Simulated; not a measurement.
# ZnHOF (Pnma): band gap by G0W0 on PBE

Wanted: the gap of ZnHOF (Pnma) with a many-body correction, and the time that it takes.

Program: an electronic-structure code. Level of theory: PBE, then G0W0 on it, plane waves, PAW. Results are calculated unless marked as measured.

## Step 1: The starting structure

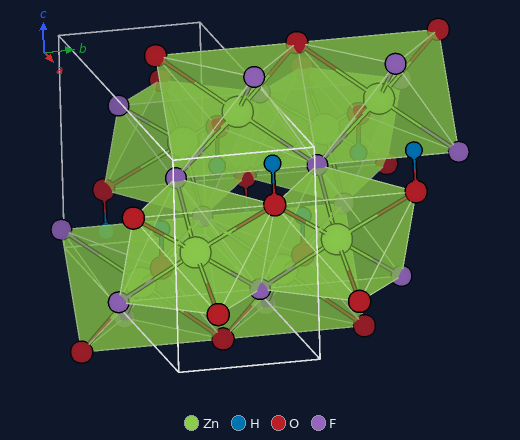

The cell as given, slightly off an axis (zinc green, hydrogen blue, oxygen red, fluorine purple). 1×2×1 cells are drawn. Some periodic images of atoms are drawn too.

The start is a cell from the Crystallography Open Database.

## Step 2: Relaxation

The structure is relaxed first.

This step: DFT, PBE, plane waves, PAW; PAW set soft_1.

File input.yaml:

```yaml
crystal:
  lattice:
    - [10.228, 0.0, 0.0]
    - [0.0, 3.1125, 0.0]
    - [0.0, 0.0, 4.7165]
  atoms:
    - { symbol: Zn, position: [0.13816, 0.75, 0.5313] }
    - { symbol: Zn, position: [0.36184, 0.25, 0.0313] }
    - { symbol: Zn, position: [0.63816, 0.75, 0.9687] }
    - { symbol: Zn, position: [0.86184, 0.25, 0.4687] }
    - { symbol: H, position: [0.9394, 0.75, 0.9029] }
    - { symbol: H, position: [0.5606, 0.25, 0.4029] }
    - { symbol: H, position: [0.4394, 0.75, 0.5971] }
    - { symbol: H, position: [0.0606, 0.25, 0.0971] }
    - { symbol: O, position: [0.449, 0.75, 0.787] }
    - { symbol: O, position: [0.051, 0.25, 0.287] }
    - { symbol: O, position: [0.949, 0.75, 0.713] }
    - { symbol: O, position: [0.551, 0.25, 0.213] }
    - { symbol: F, position: [0.204, 0.25, 0.774] }
    - { symbol: F, position: [0.296, 0.75, 0.274] }
    - { symbol: F, position: [0.704, 0.25, 0.726] }
    - { symbol: F, position: [0.796, 0.75, 0.226] }
kpoints:
  mp_grid: { grid: [2, 6, 4] }
hamiltonian:
  xc: pbe
  pseudopotentials: { kind: paw, paw: { folder: soft_1 } }
scf:
  occupations: { method: fermi_dirac, width: 0.02 }
relax:
  f_tol: 0.02
  max_steps: 60
output:
  write_density: true
  write_potential: true
  elf: true
  volumetric_format: npy
```

Command:

```sh
> dft run input.yaml --threads 2 --pin off --max-ram 92160MiB --backend cuda --events-out ev --progress --plain --runs-dir out --devices 1 --max-vram 13GiB
```

Numbers of over 12 decimals in the logs are rounded to 6 here.

The program printed:

```text
GPUs: using 1 of 1 available (devices: 1).
Engine: dft, x86_64-unknown-linux-gnu
Pseudopotentials: kind: paw
Pseudopotential: Zn, paw, valence charge 12, recommended cutoff 420 eV (normal), soft_1/Zn.paw
Pseudopotential: H, paw, valence charge 1, recommended cutoff 420 eV (normal), soft_1/H.paw
Pseudopotential: O, paw, valence charge 6, recommended cutoff 420 eV (normal), soft_1/O.paw
Pseudopotential: F, paw, valence charge 7, recommended cutoff 420 eV (normal), soft_1/F.paw
Functional definition: PBE
  parameter kappa = 0.804
  parameter beta = 0.066725
  exchange = pbe_x(kappa = kappa, mu = beta*pi^2/3)
  correlation = pbe_c(beta = beta)
device memory: the entry about to start is reckoned to put 2.9 GiB on a device that reports 29.2 GiB free (of which the cap on the GPU budget leaves the run 13.0 GiB)
GPU FFT provider: cuFFT
GPU libraries: cuBLAS 13.8.2, cuFFT 12.4.0, cuSOLVER 12.3.4
Crystal: 16 atoms, lattice volume = 150.148 Å³
Basis set: ecut = 420 eV, 2935 PW (Γ), exchange–correlation on 144×48×64 points (8 copies of the dense FFT grid, shifted against one another)
Bands: 68, of which v1, the nominal top of the filled ones, is band 52 counted from 1 (51 counted from 0)
Symmetry: 8 space group operations
Space group: Pnma (ITA 62), of the structure as read, at distance tolerance 5.3e-5 Å
k-points: 24 of 48
Non-local potential: Zn, projectors of the file, l = 0: 2, l = 1: 2, l = 2: 3, l = 3: 1
Non-local potential: H, projectors of the file, l = 0: 2, l = 1: 1
Non-local potential: O, projectors of the file, l = 0: 2, l = 1: 2, l = 2: 1
Non-local potential: F, projectors of the file, l = 0: 2, l = 1: 2, l = 2: 1
PAW form: soft (Blöchl's): semilocal exchange-correlation on the pseudo side does not see the compensation charge
PAW one-centre angular grid: Zn, 590 points (default); XC on 64 Gauss nodes
PAW one-centre angular grid: H, 110 points (default); XC on 64 Gauss nodes
PAW one-centre angular grid: O, 110 points (default); XC on 64 Gauss nodes
PAW one-centre angular grid: F, 110 points (default); XC on 64 Gauss nodes
Initial density: superposition of atomic densities (chi_scale 0.1, normalization cell, long waves kept (reshape's long-wave potential 0.24 eV rms))
Initial wavefunctions: pseudopotential atomic-orbital guess
GPU buffer pool allocated for 55296 grid points (all kernels)
GPU transforms: local potential and band sums: pruned to the plane-wave sphere, on 72×24×32
Functional: x = pbe(κ = 0.804, μ = 0.219515), c = pbe(β = 0.066725)
SCF iter   1: F=—  HF=-18865.898904 eV  |F-HF|=—  |Δ(HF+E_count)|=         —  Δρ=2.32e-1  dr2=6.49e1  ethr=3.10e-3  ⟨swp⟩=6.5  Hψ=7309  notcnv=0  defer=28
preconditioner: auto → Resta (q_TF=auto, 2.566 Å⁻¹)  ε∞=4.0  [insulator: Δε(μ)=1.631 eV  Ē_g=17.763 eV  σ=0.020 eV  W_gap=1.00  n_scr=44 (ndim 8)  ℏωp=30.9 eV  f_vac=0.014  D(μ)=0.00/eV (n_scr^D=0)  ε∞_Penn≈4.0]
SCF iter   2: F=—  HF=-18848.698478 eV  |F-HF|=—  |Δ(HF+E_count)|=    1.72e1  Δρ=7.84e-2  dr2=5.52e0  ethr=3.10e-3  ⟨swp⟩=4.0  Hψ=4239  notcnv=0  defer=288
SCF iter   3: F=—  HF=-18846.799318 eV  |F-HF|=—  |Δ(HF+E_count)|=    1.90e0  Δρ=3.24e-2  dr2=1.83e0  ethr=3.10e-3  ⟨swp⟩=2.0  Hψ=3240  notcnv=0  defer=288
SCF iter   4: F=—  HF=-18846.310795 eV  |F-HF|=—  |Δ(HF+E_count)|=   4.89e-1  Δρ=1.08e-2  dr2=2.88e-1  ethr=1.76e-3  ⟨swp⟩=2.2  Hψ=2726  notcnv=0  defer=288
SCF iter   5: F=—  HF=-18846.299360 eV  |F-HF|=—  |Δ(HF+E_count)|=   1.14e-2  Δρ=8.42e-3  dr2=6.49e-2  ethr=2.77e-4  ⟨swp⟩=3.0  Hψ=3194  notcnv=0  defer=288
SCF iter   6: F=—  HF=-18846.286137 eV  |F-HF|=—  |Δ(HF+E_count)|=   1.32e-2  Δρ=1.13e-3  dr2=1.70e-3  ethr=6.24e-5  ⟨swp⟩=2.2  Hψ=2599  notcnv=0  defer=288
SCF iter   7: F=—  HF=-18846.286961 eV  |F-HF|=—  |Δ(HF+E_count)|=   8.25e-4  Δρ=1.09e-3  dr2=9.64e-4  ethr=1.64e-6  ⟨swp⟩=3.0  Hψ=3236  notcnv=0  defer=288
SCF iter   8: F=—  HF=-18846.287458 eV  |F-HF|=—  |Δ(HF+E_count)|=   4.96e-4  Δρ=3.55e-4  dr2=1.44e-4  ethr=9.27e-7  ⟨swp⟩=2.0  Hψ=2881  notcnv=0  defer=288
SCF iter   9: F=—  HF=-18846.287538 eV  |F-HF|=—  |Δ(HF+E_count)|=   8.01e-5  Δρ=1.01e-4  dr2=1.03e-5  ethr=1.39e-7  ⟨swp⟩=2.0  Hψ=2348  notcnv=0  defer=288
SCF iter  10: F=-18846.287550 eV  HF=-18846.287549 eV  |F-HF|=6.09e-7  |Δ(HF+E_count)|=   1.13e-5  Δρ=1.71e-5  dr2=3.41e-7  ethr=9.62e-9  ⟨swp⟩=11.3  Hψ=15104  notcnv=0
SCF 1 converged in 10 iterations: F = -18846.287550 eV  dr2 = 3.41e-7
  greatest PAW one-centre occupation: 0.995 electrons in one spin orbital (limit 2), on the Zn atom at site 1 (counted from 0), in its partial waves of l = 2
relax step   1: F+E_penalty+E_count = -18846.28754952 eV  Δ(F+E_penalty+E_count) = +0.000e0 eV  max|allowed force component| = 4.559e0 eV/Å  Δτ_max = 0.0000 Å  (10 SCF iters, dr2 threshold 1.00e-5 eV, accepted)
[...]
relax step   2: F+E_penalty+E_count = -18847.05729776 eV  Δ(F+E_penalty+E_count) = -7.697e-1 eV  max|allowed force component| = 1.151e0 eV/Å  Δτ_max = 0.0706 Å  (7 SCF iters, dr2 threshold 1.00e-4 eV, accepted)
[...]
relax step   3: F+E_penalty+E_count = -18847.27312344 eV  Δ(F+E_penalty+E_count) = -2.158e-1 eV  max|allowed force component| = 2.344e-1 eV/Å  Δτ_max = 0.0855 Å  (6 SCF iters, dr2 threshold 8.28e-5 eV, accepted)
[...]
relax step   4: F+E_penalty+E_count = -18847.33424689 eV  Δ(F+E_penalty+E_count) = -6.112e-2 eV  max|allowed force component| = 2.126e-1 eV/Å  Δτ_max = 0.0656 Å  (6 SCF iters, dr2 threshold 3.44e-6 eV, accepted)
[...]
relax step   5: F+E_penalty+E_count = -18847.36680410 eV  Δ(F+E_penalty+E_count) = -3.256e-2 eV  max|allowed force component| = 1.071e-1 eV/Å  Δτ_max = 0.1232 Å  (7 SCF iters, dr2 threshold 2.82e-6 eV, accepted)
[...]
relax step   6: F+E_penalty+E_count = -18847.37019035 eV  Δ(F+E_penalty+E_count) = -3.386e-3 eV  max|allowed force component| = 3.520e-2 eV/Å  Δτ_max = 0.0215 Å  (5 SCF iters, dr2 threshold 2.91e-6 eV, accepted)
[...]
relax step   7: F+E_penalty+E_count = -18847.37091051 eV  Δ(F+E_penalty+E_count) = -7.202e-4 eV  max|allowed force component| = 1.921e-2 eV/Å  Δτ_max = 0.0108 Å  (7 SCF iters, accepted)
device memory: the entry about to start is reckoned to put 3.1 GiB (of the 3.2 GiB reckoned in all, the device holds 0.1 GiB already) on a device that reports 38.2 GiB free (of which the cap on the GPU budget leaves the run 12.9 GiB)
NSCF: frozen V_eff on 24 k-points, pencils in batches of 32, up to order 272
the band table was solved once a step of the walk had ended and its energy, with any forces and stress, was formed, with the checks that follow a solve (7972 applications of the Hamiltonian). They found nothing against the state; the energy, forces and stress were not computed again (output.eigenvalues in the input reference)
SCF converged after 7 iterations
Free energy (F): -18847.370911 eV
Harris-Foulkes:  -18847.370910 eV  (|F-HF|=2.52e-8)
Internal energy: -18847.370911 eV  (E = F + TS)
E sigma→0 (E₀):  -18847.370911 eV
Fermi energy:    6.048345 eV
--- Per-component energies (eV) ---
  E_band       = -160.204751
  E_kinetic    = 2105.954789
  E_local      = -12072.801164  (includes V_loc(G=0)·N_el)
  E_nonlocal   = 3877.953910
  E_hartree    = 4555.965681
  E_xc         = -937.589062
  E_vxc        = -1002.676911  (∫ρ·V_xc dr)
  E_paw        = -9085.303971  (= ΣΔE_a)
  E_vpaw       = -2180.565119  (= ΣTr[D̂ρ^β])
  E_aug_tail   = 0.001057  (compensation charges beyond the density's cutoff)
  E_ewald      = -7291.552151
  E_smearing   = -0.000000  (= −TS)
  E_closure    = -0.000000  (closes the sum)
  Σ components = -18847.370911   (vs F -18847.370911, Δ=0.00e0)
--- Forces (eV/Å), atoms counted from 1 ---
  atom   1  Zn     0.00531375     0.00000000     0.00057483
  atom   2  Zn    -0.00531375     0.00000000     0.00057483
  atom   3  Zn     0.00531375     0.00000000    -0.00057483
  atom   4  Zn    -0.00531375     0.00000000    -0.00057483
  atom   5  H     -0.00878692     0.00000000    -0.01268469
  atom   6  H      0.00878692     0.00000000    -0.01268469
  atom   7  H     -0.00878692     0.00000000     0.01268469
  atom   8  H      0.00878692     0.00000000     0.01268469
  atom   9  O      0.01921468     0.00000000    -0.00773118
  atom  10  O     -0.01921468     0.00000000    -0.00773118
  atom  11  O      0.01921468     0.00000000     0.00773118
  atom  12  O     -0.01921468     0.00000000     0.00773118
  atom  13  F      0.00035037     0.00000000    -0.00848540
  atom  14  F     -0.00035037     0.00000000    -0.00848540
  atom  15  F      0.00035037     0.00000000     0.00848540
  atom  16  F     -0.00035037     0.00000000     0.00848540
  max |Σ_I F_I| component: 6.83e-18 eV/Å
--- Band table (eV; the first three rows and the last of 24) ---
  k-point 0: bands = [... 48 lower, 4.1814, 4.3477, 4.6095, 4.6799, 7.4074, 9.7256, 10.1329, 12.1423, ... 12 higher]
  k-point 1: bands = [... 48 lower, 4.1682, 4.3130, 4.5412, 4.5997, 8.2389, 10.0473, 10.4839, 11.6067, ... 12 higher]
  k-point 2: bands = [... 48 lower, 4.2374, 4.2374, 4.4888, 4.4888, 9.8488, 9.8488, 10.9651, 10.9651, ... 12 higher]
  k-point 23: bands = [... 48 lower, 3.9708, 3.9708, 3.9708, 3.9708, 11.9609, 11.9609, 11.9609, 11.9609, ... 12 higher]
--- Relaxed structure (7 steps of the walk, 7 accepted, 0 SCFs on fresh bases) ---
  F+E_penalty+E_count = -18847.37091051 eV   max|allowed force component| = 1.921e-2 eV/Å
  atoms:
    - { symbol: Zn, position: [0.128218, 0.750000, 0.524912] }
    - { symbol: Zn, position: [0.371782, 0.250000, 0.024912] }
    - { symbol: Zn, position: [0.628218, 0.750000, 0.975088] }
    - { symbol: Zn, position: [0.871782, 0.250000, 0.475088] }
    - { symbol: H, position: [0.914117, 0.750000, 0.903769] }
    - { symbol: H, position: [0.585883, 0.250000, 0.403769] }
    - { symbol: H, position: [0.414117, 0.750000, 0.596231] }
    - { symbol: H, position: [0.085883, 0.250000, 0.096231] }
    - { symbol: O, position: [0.441846, 0.750000, 0.795157] }
    - { symbol: O, position: [0.058154, 0.250000, 0.295157] }
    - { symbol: O, position: [0.941846, 0.750000, 0.704843] }
    - { symbol: O, position: [0.558154, 0.250000, 0.204843] }
    - { symbol: F, position: [0.193569, 0.250000, 0.801946] }
    - { symbol: F, position: [0.306431, 0.750000, 0.301946] }
    - { symbol: F, position: [0.693569, 0.250000, 0.698054] }
    - { symbol: F, position: [0.806431, 0.750000, 0.198054] }
```

The job ended after 18 s (1 × NVIDIA H100 80GB HBM3 (shared by 6 runs) with 2 threads of AMD EPYC 7R13 (Zen 3), shared host; peak memory 1 GiB).

Step by step:

| step | energy less that of the first step (eV) | largest force component (eV/Å) |
| --- | --- | --- |
| 1 | 0.0000 | 4.5591 |
| 2 | -0.7697 | 1.1507 |
| 3 | -0.9856 | 0.2344 |
| 4 | -1.0467 | 0.2126 |
| 5 | -1.0793 | 0.1071 |
| 6 | -1.0826 | 0.0352 |
| 7 | -1.0834 | 0.0192 |

Forces are held to the 8 operations that the run works with; a distortion that breaks them can't arise in this run.

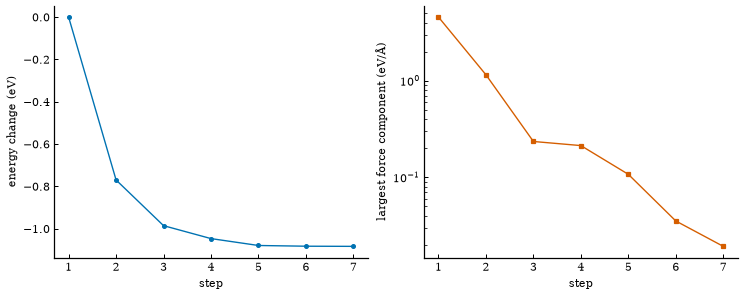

Energy and largest force along the relaxation.

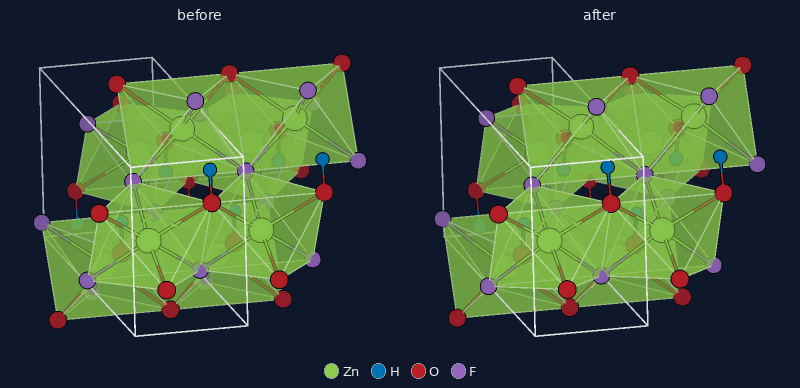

Before and after, at one scale.

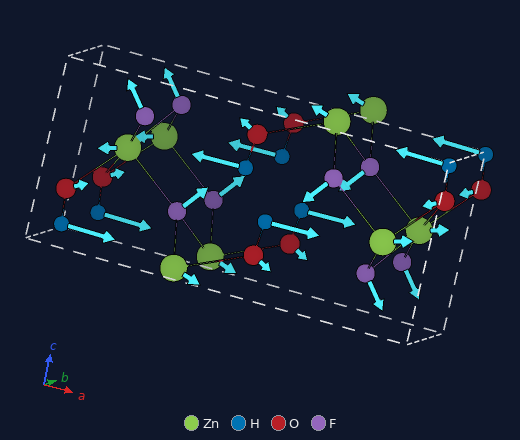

Displacements in the relaxation, exaggerated; the longest in the cell stands for 0.26 Å. 1×2×1 cells are drawn.

The atoms that moved most (Å):

| atom | dx | dy | dz | length |
| --- | --- | --- | --- | --- |
| H5 | -0.259 | 0.000 | 0.004 | 0.259 |
| H6 | 0.259 | 0.000 | 0.004 | 0.259 |
| H8 | 0.259 | 0.000 | -0.004 | 0.259 |
| H7 | -0.259 | 0.000 | -0.004 | 0.259 |
| F14 | 0.107 | 0.000 | 0.132 | 0.170 |
| F15 | -0.107 | 0.000 | -0.132 | 0.170 |
| F16 | 0.107 | 0.000 | -0.132 | 0.170 |
| F13 | -0.107 | 0.000 | 0.132 | 0.170 |

Final coordinates:

```cif
data_structure
_symmetry_space_group_name_H-M 'P 1'
_symmetry_Int_Tables_number 1
_cell_length_a 10.2280
_cell_length_b 3.1125
_cell_length_c 4.7165
_cell_angle_alpha 90.000
_cell_angle_beta 90.000
_cell_angle_gamma 90.000
_cell_volume 150.15
loop_
_atom_site_label
_atom_site_type_symbol
_atom_site_fract_x
_atom_site_fract_y
_atom_site_fract_z
_atom_site_occupancy
Zn1 Zn 0.12822 0.75000 0.52491 1
Zn2 Zn 0.37178 0.25000 0.02491 1
Zn3 Zn 0.62822 0.75000 0.97509 1
Zn4 Zn 0.87178 0.25000 0.47509 1
H5 H 0.91412 0.75000 0.90377 1
H6 H 0.58588 0.25000 0.40377 1
H7 H 0.41412 0.75000 0.59623 1
H8 H 0.08588 0.25000 0.09623 1
O9 O 0.44185 0.75000 0.79516 1
O10 O 0.05815 0.25000 0.29516 1
O11 O 0.94185 0.75000 0.70484 1
O12 O 0.55815 0.25000 0.20484 1
F13 F 0.19357 0.25000 0.80195 1
F14 F 0.30643 0.75000 0.30195 1
F15 F 0.69357 0.25000 0.69805 1
F16 F 0.80643 0.75000 0.19805 1
```

(Part 1 of 3 ends here.)

[Paths, hosts, dates, memory and timing lines, banners, echoed tables and standing remarks are left out of the program output.]

[Logs are printed without paths, hosts, clocks, repeated set-up lines and the standing remarks that a program may print on its own settings, such as how far it seeks lower states.]

[Runs of the session that timed out or met a known fault of the program may be left out.]

[Cells called generated may have been cut or substituted from an entry of the Crystallography Open Database or the Materials Project.]

[Hosts, paths, dates, database ids (printed as entryN), source tags and the programs' standing remarks are cut or masked in the printed files.]

[Where an RPA ε∞ is given, it is that of the G0W0 mesh and is not shown converged in it. Names of k-points follow the symmetry that the program found, which can be lower than the space group named. Band edges on a path are those of the sampled points; other points can move an edge, and change direct to indirect where valleys lie close.]

[Hybrid gaps are those of their k-mesh and are not shown converged in it.]
